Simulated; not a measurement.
# The self-interstitial Si_i (8-fold void) in SiO2 (P3_221) at charge 0, part 2 of 2

How does the lattice of SiO2 (P3_221) respond to Si_i (8-fold void) at charge 0, and which states lie at the filling edge? The model is a cell of 72 host atoms with 1 Si put in.

Plane-wave PAW DFT, PBEsol; relaxation and single points of a defect supercell.

So far: Starting point; Geometry, PBEsol.

### Step 3. Single point

Level of this step: plane-wave PAW DFT, PBEsol; single point of a neutral defect supercell on the structure relaxed with PBEsol; PAW set soft_1.

Defect states can disperse in a cell of this size, so the energy is taken again at a 2×2×2 shifted mesh, on the relaxed structure. This run also reports how far each state near the gap is spread.

The sampling is now a 2×2×2 shifted mesh.

Input file q0.point/input.yaml:

```yaml
crystal:
  checkpoint: "../q0.relax.run"
  host: checkpoint
basis:
  ecutwfc: 420
  xc_grid: 2
hamiltonian:
  xc: pbesol
  pseudopotentials: { kind: paw, paw: { folder: soft_1 }, xc_functional: pbe }
kpoints:
  mp_grid: { grid: [2, 2, 2], shift: [0.5, 0.5, 0.5] }
scf:
  occupations: { method: fermi_dirac, width: 0.01 }
  max_iter: 60
output:
  forces: true
  eigenvalues: true
  charged_corrections:
    epsilon: [2.49, 2.49, 2.52]
    static_epsilon: [4.63, 4.63, 4.85]
    defect_position: [1.0, 0.173757, 0.416667]
  eigenstates: { localisation: true }
  populations: true
  band_densities: [{ bands: [v1, v1] }, { bands: [c1, c1] }]
  write_density: true
  write_potential: true
  volumetric_format: npy
  elf: true
checkpoint:
  read: "../q0.relax.run"
  write: "../q0.point.run"
  compress: false
  write_wavefunctions: false
  write_every: 100000
```

Started as:

```bash
> dft run input.yaml --threads 4 --pin off --max-ram 7536MiB --backend cpu --events-out ev --progress --plain --runs-dir out
```

Numbers of over 12 decimals in the logs are rounded to 6 here.

Log:

```text
[...]
crystal.checkpoint: the structure is that of <dir>, a `relax` run, at its step 11: its result, under pbesol at a charge of 0 e; 73 atoms read, 0 with a starting moment; crystal.structure_sha256 for this input is
[...]
Crystal: 73 atoms, lattice volume = 923.038 Å³
Basis set: ecut = 420 eV, 18049 PW (Γ), exchange–correlation on 144×144×150 points (8 copies of the dense FFT grid, shifted against one another)
Bands: 267, of which v1, the nominal top of the filled ones, is band 194 counted from 1 (193 counted from 0)
Symmetry: 1 space group operations
[...]
k-points: 4 of 8 (time reversal used)
[...]
Stability of the state it starts from, as read at its close in the unpolarized treatment: not read negative (Ritz values of 1 − χ₀K, real part plus size of imaginary part, from 1.0 to 1.3, by its mixing steps under no symmetry)
[...]
iter 1 solved again at ethr=4.41e-7 eV; its pass at ethr=3.10e-3 eV (dr2=1.71e-3 eV) is discarded
[...]
SCF iter   5: F=-42534.937745 eV  HF=-42534.937745 eV  |F-HF|=3.59e-8  |Δ(HF+E_count)|=   1.88e-7  Δρ=3.52e-6  dr2=8.86e-8  ethr=2.58e-11  ⟨swp⟩=14.2  Hψ=8403  notcnv=0
SCF 1 converged in 5 iterations: F = -42534.937745 eV  dr2 = 8.86e-8
[...]
SCF converged after 5 iterations
Free energy (F): -42534.937745 eV
[...]
Internal energy: -42534.937745 eV  (E = F + TS)
E sigma→0 (E₀):  -42534.937745 eV
Fermi energy:    6.784552 eV
[...]
--- Forces (eV/Å), atoms counted from 1 ---
  atom   1  Si    -0.00608046    -0.00854660     0.01064510
  atom   2  Si    -0.00485547    -0.00059295    -0.00045906
  [... 1 atom left out ...]
  atom   4  O     -0.01203362     0.00815167     0.01518551
  [... 2 atoms left out ...]
  atom   7  O      0.00959616    -0.00899065     0.00228472
  [... 2 atoms left out ...]
  atom  10  Si    -0.00400615    -0.00105925    -0.00766100
  atom  11  Si    -0.00410876     0.00341323     0.00316095
  [... 3 atoms left out ...]
  atom  15  O      0.01596783     0.00094953    -0.00423266
  [... 23 atoms left out ...]
  atom  39  Si    -0.01771849     0.00989472    -0.00697751
  [... 5 atoms left out ...]
  atom  45  O      0.00399748     0.00064443    -0.01995011
  [... 7 atoms left out ...]
  atom  53  O      0.00775565     0.01372413    -0.00192166
  [... 5 atoms left out ...]
  atom  59  O      0.01075067    -0.02405765     0.01145591
  [... 13 atoms left out ...]
  atom  73  Si    -0.00898203     0.00702018    -0.00243523
  max |Σ_I F_I| component: 1.03e-4 eV/Å
--- Band table (eV) ---
[...]
[... further k-points left out ...]
--- Löwdin populations: 73 sites ---
  site symbol       q [e]
     0     Si      2.3253
     1     Si      2.2953
  [... 1 atom left out ...]
     3      O      6.6706
  [... 2 atoms left out ...]
     6      O      6.7490
  [... 2 atoms left out ...]
     9     Si      2.3256
    10     Si      2.5311
  [... 3 atoms left out ...]
    14      O      6.7268
  [... 23 atoms left out ...]
    38     Si      2.5297
  [... 5 atoms left out ...]
    44      O      6.7268
  [... 7 atoms left out ...]
    52      O      6.6708
  [... 5 atoms left out ...]
    58      O      6.7489
  [... 13 atoms left out ...]
    72     Si      3.5634
  spilling = 0.013868 (of n_electrons = 388.000000)
--- Band densities, each state counted as filled ---
  window                                       electrons  max residual (eV)  cut levels
  bands: [v1, v1]                               2.000000             3.3e-9           0
  bands: [c1, c1]                               2.000000             2.9e-4           0
```

Wall time 91 s (4 threads of Arm Neoverse V1, shared host); peak memory 4.2 GiB.

Under PBEsol at a 2×2×2 shifted mesh the largest force component on this structure is 0.02 eV/Å.

From eigenstates.tsv, first k-point; energies on the run's zero. The participation number counts the atoms that a state is spread over, of 73; bands count from 0.

| spin | band | energy (eV) | occupation | participation | largest share on | share |
| --- | --- | --- | --- | --- | --- | --- |
| both | 188 | 2.476 | 2.00 | 19.6 | O58 | 0.14 |
| both | 189 | 2.526 | 2.00 | 24.5 | O17 | 0.11 |
| both | 190 | 2.663 | 2.00 | 9.7 | O17 | 0.23 |
| both | 191 | 2.719 | 2.00 | 9.3 | O58 | 0.23 |
| both | 192 | 3.585 | 2.00 | 7.1 | Si73 | 0.30 |
| both | 193 | 5.416 | 2.00 | 6.2 | Si73 | 0.35 |
| both | 194 | 8.169 | 0.00 | 5.9 | Si73 | 0.38 |
| both | 195 | 8.772 | 0.00 | 9.1 | Si73 | 0.29 |
| both | 196 | 9.162 | 0.00 | 67.4 | Si73 | 0.03 |
| both | 197 | 9.777 | 0.00 | 56.7 | O63 | 0.03 |
| both | 198 | 9.883 | 0.00 | 49.0 | Si73 | 0.04 |

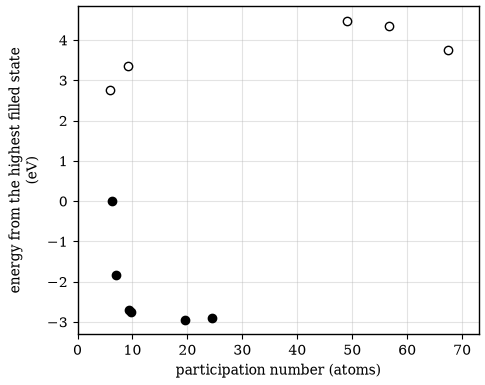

States next to the filling edge at the first k-point: energy against spread. Filled marks are occupied, open marks empty.

Under PBEsol at the first k-point of a 2×2×2 shifted mesh, the highest filled state is spread over 6 of 73 atoms, and the lowest empty one, 2.75 eV above it, is spread over 6 of 73 atoms.

Valence electrons by atom (Löwdin), nearest atoms first, with the excess over far atoms of the same element, which can also hold differences between inequivalent host sites (the log counts sites from 0):

| atom | distance from the centre (Å) | electrons | excess |
| --- | --- | --- | --- |
| Si73 | 0.26 | 3.563 | 1.263 |
| O53 | 2.10 | 6.671 | -0.070 |
| O4 | 2.10 | 6.671 | -0.070 |
| Si39 | 2.34 | 2.530 | 0.229 |
| Si11 | 2.35 | 2.531 | 0.231 |
| O59 | 2.49 | 6.749 | 0.008 |
| O7 | 2.50 | 6.749 | 0.008 |
| O45 | 2.78 | 6.727 | -0.014 |

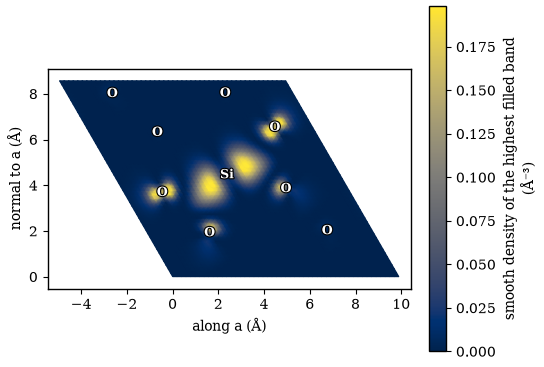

Smooth density of the highest filled band in the ab plane at fractional z = 0.417, through the centre, with atoms of O and Si within 0.45 Å of it.

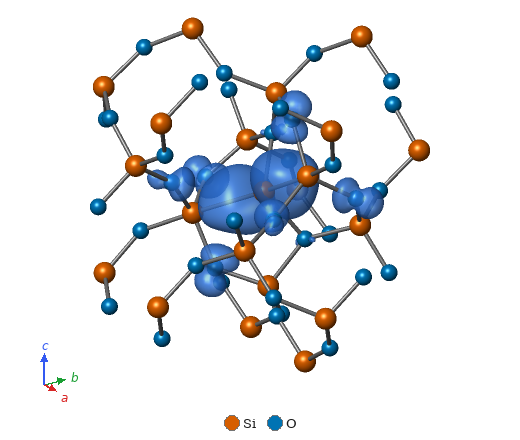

Surface of smooth density of the highest filled band = 0.035 Å⁻³, which holds about 70 % of the integral of its size. Atoms within 5.5 Å of the centre are drawn.

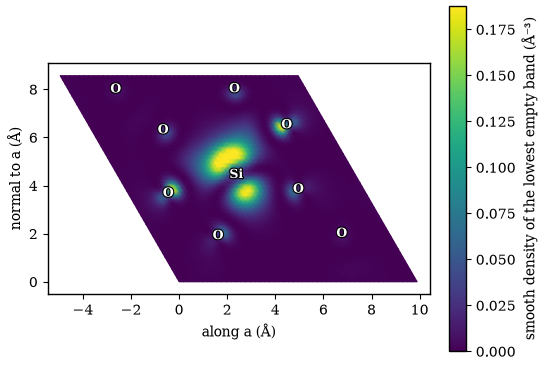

Smooth density of the lowest empty band in the ab plane at fractional z = 0.417, through the centre, with atoms of O and Si within 0.45 Å of it.

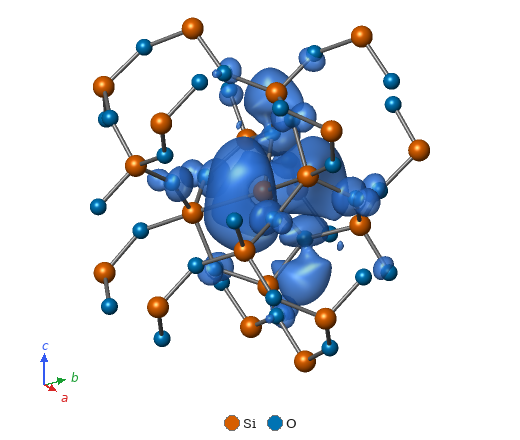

Surface of smooth density of the lowest empty band = 0.012 Å⁻³, which holds about 70 % of the integral of its size. Atoms within 5.5 Å of the centre are drawn.

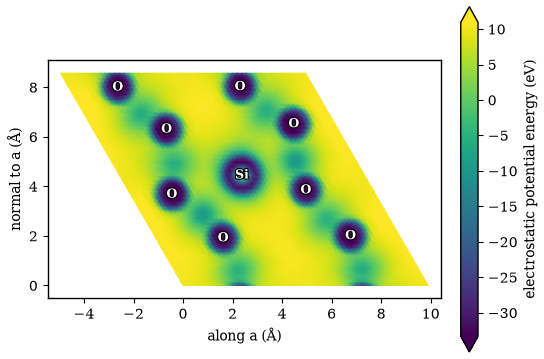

Electrostatic potential energy in the ab plane at fractional z = 0.417, through the centre, with atoms of O and Si within 0.45 Å of it. With pseudopotentials it is smooth inside the atoms' cores, unlike the true potential.

### Step 4. Summary of results

| Item | Value |
| --- | --- |
| charge | 0 |
| total moment | none, the run has no spin polarisation |
| energy gained in the first finished relaxation of this state as set up | 6.49 eV, from the start as set up |
| largest displacement from the places given at the start | 0.44 Å |
| neighbours of Si73 | O 1.94, O 1.94, Si 2.40, Si 2.40, O 2.67, O 2.67 Å |
| highest filled state at the first k-point | spread over 6 of 73 atoms |
| lowest empty state at the first k-point | 2.75 eV above it, spread over 6 of 73 atoms |

**Reading.** At charge 0 the cell relaxes by 6.49 eV from its start (a figure that depends in part on that start) in its first finished relaxation; after the last one (PBEsol) atoms stand up to 0.44 Å from the places given at the start; at the first k-point the highest filled state is spread over 6 of 73 atoms and the lowest empty one lies 2.75 eV above it. The energy fell by 6.488 eV from the randomly displaced start; against the sites as typed, O15 ends farthest off, by 0.44 Å, once the mean shift is taken out. Keep in mind: PBEsol makes the gap too small and tends to spread out bound carriers.

[Logs are printed without paths, hosts, clocks, repeated set-up lines and the standing remarks that a program may print on its own settings, such as how far it seeks lower states.]

[Hosts, paths, dates, database ids (printed as entryN), source tags and the programs' standing remarks are cut or masked in the printed files.]

[A defect's name tells the site on which it was built; relaxed atoms can leave that site.]

[For some hosts the program warned that the k-mesh of the response run may be too coarse for force constants and the static dielectric constant; such warnings are not shown here.]
